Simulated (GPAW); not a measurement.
# BN: what the settings do to the optical spectrum

Aim: to see which settings the spectrum of BN depends on, and what each costs. The cell comes from an older database entry, whose edges can differ from later determinations, mostly by under a per cent.

Method: DFT, LDA, plane-wave PAW (GPAW data sets), scalar-relativistic, RPA, optical limit, in GPAW 26.7.0.

The database entry behind the starting cell differs from later determinations by our own check (about 0.3 % short, minor phase), so it need not match the best structure at ambient conditions.

**1. Starting point**

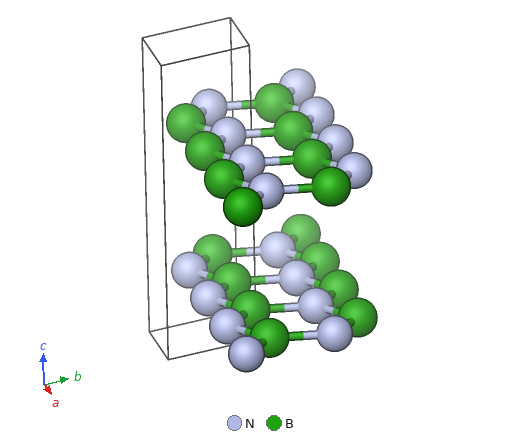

Start, viewed slightly off an axis; nitrogen light blue, boron green. 4×2×1 cells are drawn.

**2. Ground state**

The self-consistent density comes first; it also tells whether there is a gap, which decides the occupations and the need for a Drude term.

This step: DFT, LDA, plane-wave PAW (GPAW data sets), scalar-relativistic, ground state (GPAW 26.7.0).

gs.py reads:

```python
from ase import Atoms
from ase.dft.bandgap import bandgap
from gpaw import GPAW, PW, FermiDirac

atoms = Atoms(['N', 'N', 'B', 'B'],
              cell=[[2.49824000, 0.00000000, 0.00000000],
                    [-1.24912000, 2.16353930, 0.00000000],
                    [0.00000000, 0.00000000, 6.63570000]],
              scaled_positions=[[0.66666667, 0.33333333, 0.25000000],
                                [0.33333333, 0.66666667, 0.75000000],
                                [0.66666667, 0.33333333, 0.75000000],
                                [0.33333333, 0.66666667, 0.25000000]],
              pbc=[True, True, True])
atoms.calc = GPAW(mode=PW(400), xc='LDA', kpts={'size': (10, 10, 4), 'gamma': True},
                  occupations=FermiDirac(0.05), maxiter=150, txt='gs.txt')
print('energy (eV)', atoms.get_potential_energy())
print('Fermi level (eV)', atoms.calc.get_fermi_level())
print('valence electrons', atoms.calc.get_number_of_electrons())
print('gap (eV)', bandgap(atoms.calc, output=None)[0])
print('direct gap (eV)', bandgap(atoms.calc, direct=True, output=None)[0])
atoms.calc.write('gs.gpw')
```

The run is started by

```sh
$ OMP_NUM_THREADS=1 python gs.py
```

Numbers of over 12 decimals in the logs are rounded to 6 here.

What it wrote:

```text
__  _  _
 | _ |_)|_||  |
 |__||  | ||/\| - 26.7.0

Versions:
  Python: 3.12.14
  ASE:    3.29.0
  Numpy:  2.5.5
  Scipy:  1.18.1
  Libxc:  7.0.0

Input parameters:
  mode=PW(ecut=400.0),
  kpts=MonkhorstPack(size=(10, 10, 4), gamma=True),
  maxiter=150,
  occupations=Occupations(name='fermi-dirac', width=0.05, fixmagmom=False),
  xc=XC(name='LDA')

Diagonalizing LCAO Hamiltonian
Converting LCAO to pw mode

        N B

[...]
|         12 |        16.001 |     0.000 |
|         13 |        17.027 |     0.000 |

Gap: 3.918 eV
Transition (v -> c):
  (s=0, k=77, n=7, [0.30, 0.40, 0.00]) -> (s=0, k=19, n=8, [0.00, 0.50, 0.00])
Direct/indirect transitions are different
Direct gap: 4.389 eV
Transition at: (s=0, k=57, n=7, [0.20, 0.40, 0.00])

--- standard output ---
energy (eV) -34.459362
Fermi level (eV) 5.010950
valence electrons 16.0
gap (eV) 3.917816
direct gap (eV) 4.389154
[key lines of the parts left out:]
Converged in 8 steps
Free energy:     -34.459362
dipole moment: (0.000001, 0.000002, 0.000007)  # |e|*Ang
```

The job ended after 13 s (1 thread of Arm Neoverse V2, shared host; peak memory 0.15 GiB).

This step gave:

```
energy                 : -34.46 eV
Fermi energy           : 5.011 eV
gap on the k-mesh      : 3.918 eV
direct gap on the mesh : 4.389 eV
electrons              : 16
```

There is a gap, 3.92 eV on this mesh (points off the mesh can give less), so no carriers' term is needed.

**3. Bands for the response**

At the fixed density, many empty bands are solved on the mesh of the response, since the spectrum sums over them.

This step: DFT, LDA, plane-wave PAW (GPAW data sets), scalar-relativistic, bands at fixed density (GPAW 26.7.0).

nscf.py reads:

```python
from ase.dft.bandgap import bandgap
from gpaw import GPAW, FermiDirac

calc = GPAW('gs.gpw').fixed_density(kpts={'size': (12, 12, 6), 'gamma': True}, nbands=34, convergence={'bands': 28},
                                    occupations=FermiDirac(0.001), txt='nscf.txt')
print('gap (eV)', bandgap(calc, output=None)[0])
print('direct gap (eV)', bandgap(calc, direct=True, output=None)[0])
print('top band over the Fermi level (eV)', min(calc.get_eigenvalues(kpt=k)[27] for k in range(len(calc.get_ibz_k_points()))) - calc.get_fermi_level())
calc.write('full.gpw', mode='all')
```

The run is started by

```sh
$ OMP_NUM_THREADS=1 python nscf.py
```

What it wrote:

```text
Diagonalizing LCAO Hamiltonian
Converting LCAO to pw mode
convergence criteria:
- Maximum integral of absolute [eigenst]ate change: 4e-08 eV^2 / valence electron
maximum number of iterations: 150

SCF iterations
|iter     |      energy | eigst |  dens |
|iter:   1||             | +2.89 |       |
|iter:   2||             | +1.35 |       |
|iter:   3||             | -0.29 |       |
[...]
|iter:   7||             | -5.85 |       |
|iter:   8||             | -6.85 |       |
|iter:   9||             | -7.75c|       |
SCF steps: 9
  __  _  _
 | _ |_)|_||  |
 |__||  | ||/\| - 26.7.0

Versions:
  Python: 3.12.14
  ASE:    3.29.0
  Numpy:  2.5.5
  Scipy:  1.18.1
  Libxc:  7.0.0

Input parameters:
  mode=PW(ecut=400.0),
  convergence={'bands': 28},
  gpts=array([12, 12, 32]),
  kpts=MonkhorstPack(size=(12, 12, 6), gamma=True),
  maxiter=150,
  nbands=34,
  occupations=Occupations(name='fermi-dirac', width=0.001, fixmagmom=False),
  parallel={},
  xc=XC(name='LDA')

--- standard output ---
gap (eV) 3.959785
direct gap (eV) 4.415821
top band over the Fermi level (eV) 28.720083
```

Elapsed: 67 s, on 1 thread; peak memory 0.26 GiB.

Read-outs, printed or worked out from the files:

- gap on the k-mesh: 3.960 eV
- direct gap on the mesh: 4.416 eV

**4. Dielectric function, RPA**

Local fields let the induced charge screen the field inside the cell, which as a rule lowers ε, most along directions where the density is uneven.

This step: DFT, LDA, plane-wave PAW (GPAW data sets), scalar-relativistic, RPA, optical limit (GPAW 26.7.0).

df.py reads:

```python
from gpaw.response.df import DielectricFunction

df = DielectricFunction('full.gpw', frequencies={'type': 'nonlinear', 'domega0': 0.03, 'omega2': 8},
                        ecut=50,
                        eta=0.05,
                        nbands=28,
                        txt='df.txt')
for direction in ['x', 'z']:
    df.get_dielectric_function(xc='RPA', direction=direction, filename=f'df_{direction}.csv')
```

The run is started by

```sh
$ OMP_NUM_THREADS=1 python df.py
```

What it wrote:

```text
Using integrator: PointIntegrator
NonLinearFrequencyDescriptor(from 0.000 to 52.232 eV, 471 points)
Nonperiodic BCs:  [False False False]
Using integrator: PointIntegrator
NonLinearFrequencyDescriptor(from 0.000 to 52.232 eV, 471 points)
Nonperiodic BCs:  [False False False]

Calculating chi0 body with:
    Ground state adapter containing:
    Number of spins: 1
    Number of kpoints: 864
    Number of irreducible kpoints: 242
    Number of completely occupied states: 8
    Number of partially occupied states: 8

    Linear response parametrization:
    q_c: [0.0, 0.0, 0.0]
[...]
Calculating chi0 optical extensions with:
    Ground state adapter containing:
    Number of spins: 1
    Number of kpoints: 864
    Number of irreducible kpoints: 242
    Number of completely occupied states: 8
    Number of partially occupied states: 8

    Linear response parametrization:
    Number of frequency points: 471
    Planewave cutoff: 50.0
    Number of bands: 28
    Number of planewaves: 37
    Broadening (eta): 0.05
Integrating chi0 head and wings.

Symmetries of q_c:
    Direct symmetries (Uq -> q): 4
    Indirect symmetries (TUq -> q): 0
In total 4 allowed symmetries.

242 groups of equivalent kpoints. 71.990741% reduction.

Integral kind: spectral function wings
```

Wall time 9.8 s (1 thread); peak memory 0.23 GiB.

This step gave:

- electronic dielectric constant ε∞, mean over x, y and z (by symmetry where fewer were run): 4.166

The Im ε has structure finer than the step of the table below, so its rows give means over 1 eV, whole bins alone (the curve runs from 0 to 25.0 eV). Peaks (eV: height): E ∥ x 4.6: 6.50, 5.2: 13.4, 5.9: 17.0, 6.4: 5.96, 14.0: 9.99, 14.5: 9.84, 16.0: 4.68; E ∥ z 4.7: 2.15, 5.8: 1.62, 9.8: 8.51, 11.0: 5.36, 11.9: 2.58, 15.0: 3.77.

Sum at mesh points, not converged in k; values under the direct gap are tails of Lorentzian lines. The Im ε by photon energy; means over each step:

```
photon energy (eV)    E ∥ x    E ∥ z
                 1  0.00904  0.00218
                 2   0.0226  0.00524
                 3   0.0554   0.0122
                 4    0.636    0.178
                 5     7.95     1.25
                 6     7.79    0.820
                 7     2.77    0.416
                 8     1.50    0.390
                 9    0.748     1.75
                10    0.719     4.96
                11    0.754     2.76
                12    0.809     1.48
                13     4.82     1.12
                14     7.48     1.36
                15     5.13     2.45
                16     2.86     1.25
                17     3.11    0.590
                18     2.11     1.01
                19     1.58     1.09
                20     1.42     1.01
                21     1.14    0.761
                22     1.06    0.431
                23    0.760    0.606
                24    0.421    0.515
```

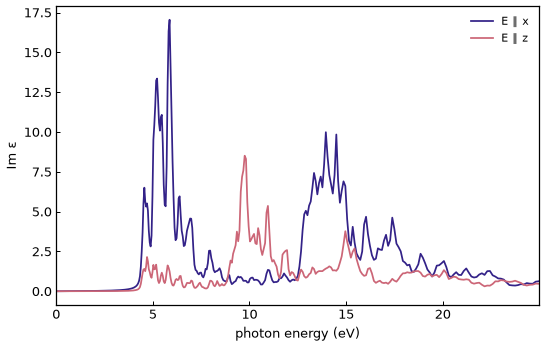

Im ε against photon energy.

**5. Scissors of 0.5 eV**

The gap is opened by hand; the transitions move up and the static response falls.

Changes to df.py since step 4:

```diff
@@ -6,4 +6,5 @@
                         nbands=28,
+                        eshift=0.5,
                         txt='df.txt')
-for direction in ['x', 'z']:
+for direction in ['x']:
     df.get_dielectric_function(xc='RPA', direction=direction, filename=f'df_{direction}.csv')
```

The run is started by

```sh
$ OMP_NUM_THREADS=1 python df.py
```

What it wrote:

```text
Using integrator: PointIntegrator
NonLinearFrequencyDescriptor(from 0.000 to 52.232 eV, 471 points)
Nonperiodic BCs:  [False False False]
Using integrator: PointIntegrator
NonLinearFrequencyDescriptor(from 0.000 to 52.232 eV, 471 points)
Nonperiodic BCs:  [False False False]

Calculating chi0 body with:
    Ground state adapter containing:
    Number of spins: 1
    Number of kpoints: 864
    Number of irreducible kpoints: 242
    Number of completely occupied states: 8
    Number of partially occupied states: 8

    Linear response parametrization:
    q_c: [0.0, 0.0, 0.0]
[...]
Calculating chi0 optical extensions with:
    Ground state adapter containing:
    Number of spins: 1
    Number of kpoints: 864
    Number of irreducible kpoints: 242
    Number of completely occupied states: 8
    Number of partially occupied states: 8

    Linear response parametrization:
    Number of frequency points: 471
    Planewave cutoff: 50.0
    Number of bands: 28
    Number of planewaves: 37
    Broadening (eta): 0.05
Integrating chi0 head and wings.

Symmetries of q_c:
    Direct symmetries (Uq -> q): 4
    Indirect symmetries (TUq -> q): 0
In total 4 allowed symmetries.

242 groups of equivalent kpoints. 71.990741% reduction.

Integral kind: spectral function wings
```

Wall time 9.6 s (1 thread); peak memory 0.23 GiB.

This step gave:

| Property | Result |
| --- | --- |
| electronic dielectric constant ε∞ along x | 4.660 |

The Im ε has structure finer than the step of the table below, so its rows give means over 1 eV, whole bins alone (the curve runs from 0 to 25.0 eV). Peaks (eV: height): base run 4.6: 6.50, 5.2: 13.4, 5.9: 17.0, 6.4: 5.96, 14.0: 9.99, 14.5: 9.84, 16.0: 4.68; scissors of 0.5 eV 5.1: 6.32, 5.7: 13.4, 6.3: 17.2, 6.9: 5.95, 14.5: 9.76, 15.0: 9.47, 16.5: 4.54.

The runs together. Im ε against photon energy; means over each step:

```
photon energy (eV)  base run  scissors of 0.5 eV
                 1   0.00904             0.00694
                 2    0.0226              0.0166
                 3    0.0554              0.0358
                 4     0.636               0.105
                 5      7.95                2.98
                 6      7.79                10.9
                 7      2.77                4.36
                 8      1.50                1.68
                 9     0.748                1.14
                10     0.719               0.689
                11     0.754               0.746
                12     0.809               0.829
                13      4.82                2.08
                14      7.48                6.86
                15      5.13                7.05
                16      2.86                3.19
                17      3.11                2.81
                18      2.11                3.13
                19      1.58                1.66
                20      1.42                1.46
                21      1.14                1.20
                22      1.06                1.08
                23     0.760                1.04
                24     0.421               0.492
```

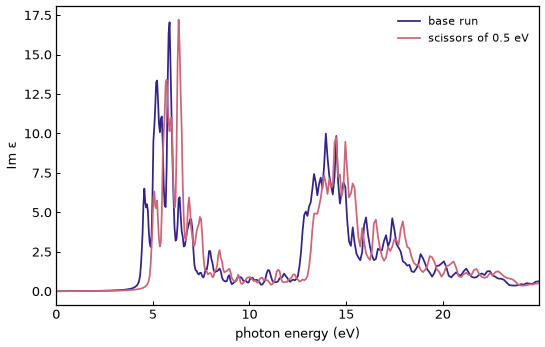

Im ε, plotted against photon energy.

ε∞ along x goes from 4.90 to 4.66, at about the same cost with the bands' step included (this step alone took 9.6 s, against 9.8 s). The two runs hold different numbers of directions, so their times don't compare closely.

**6. ALDA kernel**

The adiabatic LDA kernel adds short-range exchange and correlation to the response; in crystals it binds no excitons.

This step: DFT, LDA, plane-wave PAW (GPAW data sets), scalar-relativistic, linear-response TDDFT with the ALDA kernel, optical limit (GPAW 26.7.0).

df.py reads:

```python
from gpaw.response.df import DielectricFunction

df = DielectricFunction('full.gpw', frequencies={'type': 'nonlinear', 'domega0': 0.03, 'omega2': 8},
                        ecut=50,
                        eta=0.05,
                        nbands=28,
                        txt='df.txt')
for direction in ['x']:
    df.get_dielectric_function(xc='ALDA', direction=direction, filename=f'df_{direction}.csv')
```

The run is started by

```sh
$ OMP_NUM_THREADS=1 python df.py
```

What it wrote:

```text
Using integrator: PointIntegrator
NonLinearFrequencyDescriptor(from 0.000 to 52.232 eV, 471 points)
Nonperiodic BCs:  [False False False]
Using integrator: PointIntegrator
NonLinearFrequencyDescriptor(from 0.000 to 52.232 eV, 471 points)
Nonperiodic BCs:  [False False False]

Calculating chi0 body with:
    Ground state adapter containing:
    Number of spins: 1
    Number of kpoints: 864
    Number of irreducible kpoints: 242
    Number of completely occupied states: 8
    Number of partially occupied states: 8

    Linear response parametrization:
    q_c: [0.0, 0.0, 0.0]
[...]
Calculating chi0 optical extensions with:
    Ground state adapter containing:
    Number of spins: 1
    Number of kpoints: 864
    Number of irreducible kpoints: 242
    Number of completely occupied states: 8
    Number of partially occupied states: 8

    Linear response parametrization:
    Number of frequency points: 471
    Planewave cutoff: 50.0
    Number of bands: 28
    Number of planewaves: 37
    Broadening (eta): 0.05
Integrating chi0 head and wings.

Symmetries of q_c:
    Direct symmetries (Uq -> q): 4
    Indirect symmetries (TUq -> q): 0
In total 4 allowed symmetries.

242 groups of equivalent kpoints. 71.990741% reduction.

Integral kind: spectral function wings
```

Elapsed: 10 s, on 1 thread; peak memory 0.3 GiB.

This step gave:

| Property | Result |
| --- | --- |
| electronic dielectric constant ε∞ along x | 4.994 |

(Part 1 of 2 ends here.)

[Machine, clock and banner lines and Python warnings are left out of the logs.]

[Logs are printed without paths, hosts, clocks, repeated set-up lines and the standing remarks that a program may print on its own settings, such as how far it seeks lower states.]

[Hosts, paths, dates, database ids (printed as entryN), source tags and the programs' standing remarks are cut or masked in the printed files.]
